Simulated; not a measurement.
# Single-point calculation of CH₄FNOSi

The run: single-point calculation of CH₄FNOSi. Method and program: RKS HSE06-d4/pcseg-2.

Some settings of this run were made unusual or wrong on purpose. The geometry was changed on purpose from one at this level: PBE0-D4/def2-TZVP. Figures and captions count atoms from 1; the log counts them from 0 in places.

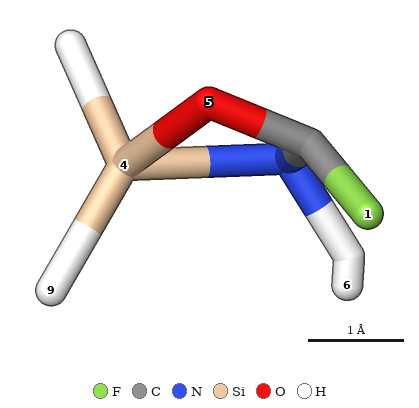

Fig. 1: The input geometry (stick view, seen at an oblique angle; atoms are numbered from 1 in the order of the input).

### Input file
```yaml
crystal:
  periodic: [false, false, false]
  atoms:
    - {symbol: F, position_ang: [-0.036466, 1.986500, 0.375763]}
    - {symbol: C, position_ang: [0.109064, 0.844108, -0.196692]}
    - {symbol: N, position_ang: [0.980070, -0.253903, 0.071528]}
    - {symbol: Si, position_ang: [-0.552645, -1.130528, 0.419703]}
    - {symbol: O, position_ang: [-0.863630, 0.217779, -0.449154]}
    - {symbol: H, position_ang: [1.680581, 0.253651, 1.278901]}
    - {symbol: H, position_ang: [1.630581, 0.253651, 0.978901]}
    - {symbol: H, position_ang: [-0.509743, -2.234784, -0.682570]}
    - {symbol: H, position_ang: [-1.069659, -1.352721, 1.842433]}
basis:
  gaussian: {orbitals: pcseg-2, fitting: {mean_field: def2-universal-jkfit}}
hamiltonian: {xc: {name: HSE06}, dispersion: d4}
output: {forces: true}
```

Run as:
```bash
dft run in.yaml --threads 2 --pin off --events-out ev --progress --plain --max-ram 4352MiB
```

### What the program printed
```
Functional definition: HSE06
  name "HSE06"
  cite "Heyd, Scuseria & Ernzerhof, J. Chem. Phys. 118, 8207 (2003) doi:10.1063/1.1564060"
  cite "Krukau, Vydrov, Izmaylov & Scuseria, J. Chem. Phys. 125, 224106 (2006) doi:10.1063/1.2404663"
  cite "Heyd & Scuseria, J. Chem. Phys. 120, 7274 (2004) doi:10.1063/1.1668634"
  cite "Ernzerhof & Perdew, J. Chem. Phys. 109, 3313 (1998) doi:10.1063/1.476928"
  cite "Perdew, Burke & Ernzerhof, Phys. Rev. Lett. 77, 3865 (1996) doi:10.1103/PhysRevLett.77.3865"
  parent pbe
  parameter a = 0.25
  parameter omega = 0.11/bohr
  # The whole range is PBE's own exchange, as in plane waves. The composition of these papers is wPBEh.
  exchange = pbe_x - a*pbe_x_sr(omega) + a*exact_x_sr(omega)
  correlation = pbe_c
506 factors; integrals over basis functions are off by at most 1.3e0 eV
506 factors; integrals over basis functions are off by at most 1.8e-7 eV
mean field evaluation 1: about -15189.5525 eV, gradient 8.3e1 eV
mean field evaluation 2: about -15098.8883 eV, gradient 1.7e2 eV
mean field evaluation 4: about -15201.4599 eV, gradient 3.5e1 eV
mean field evaluation 8: about -15204.0842 eV, gradient 9.1e-1 eV
mean field evaluation 16: about -15204.0844 eV, gradient 1.4e-4 eV
mean field -15204.08444004 eV, -558.7397974730 hartree, gradient 5.8e-5 eV, S^2 0.000000; 0 other end points of the search recorded, 0 dependent functions left out
the calculation of the forces begins
reference -15204.08448696 eV, -558.7397991972 hartree; 24, 24 occupied and 186, 186 virtual orbitals, 506 factors
Total energy: -15204.22906906 eV, -558.7451124914 hartree
Atom 0 at    -0.036466     1.986500     0.375763 Å, force     0.845827     1.403340     0.379896 eV/Å
Atom 1 at     0.109064     0.844108    -0.196692 Å, force     8.881814    -0.858469     0.827578 eV/Å
Atom 2 at     0.980070    -0.253903     0.071528 Å, force    -1.492400    -0.079550    -5.263135 eV/Å
Atom 3 at    -0.552645    -1.130528     0.419703 Å, force     1.774852    -2.608958    -1.606282 eV/Å
Atom 4 at    -0.863630     0.217779    -0.449154 Å, force   -14.262899    -1.339252    -2.920544 eV/Å
Atom 5 at     1.680581     0.253651     1.278901 Å, force    20.578633     1.751102   114.386732 eV/Å
Atom 6 at     1.630581     0.253651     0.978901 Å, force   -15.654533     1.368902  -106.379964 eV/Å
Atom 7 at    -0.509743    -2.234784    -0.682570 Å, force    -0.768429     0.207314     1.473756 eV/Å
Atom 8 at    -1.069659    -1.352721     1.842433 Å, force     0.097134     0.155570    -0.898036 eV/Å
Dipole moment:    -0.479586    -0.386227     0.259926 e Å
```

### Outcome

- outcome: converged
- total energy: −15204.2291 eV
- mean-field energy: −15204.0845 eV
- dispersion energy: −0.1446 eV
- SCF solution under orbital rotations: stable
- largest force (length of the vector): 116.236 eV/Å
- dipole moment: 3.21 D
- hardware: 2 threads of Arm Neoverse N1, 23 GiB of memory available, shared host
- wall time: 8 s (CPU time 15 s)
- peak memory: 0.46 GiB

A setting was made wrong on purpose: two atoms are placed far too close. The program still converged; that alone doesn't make its numbers results for the intended system.
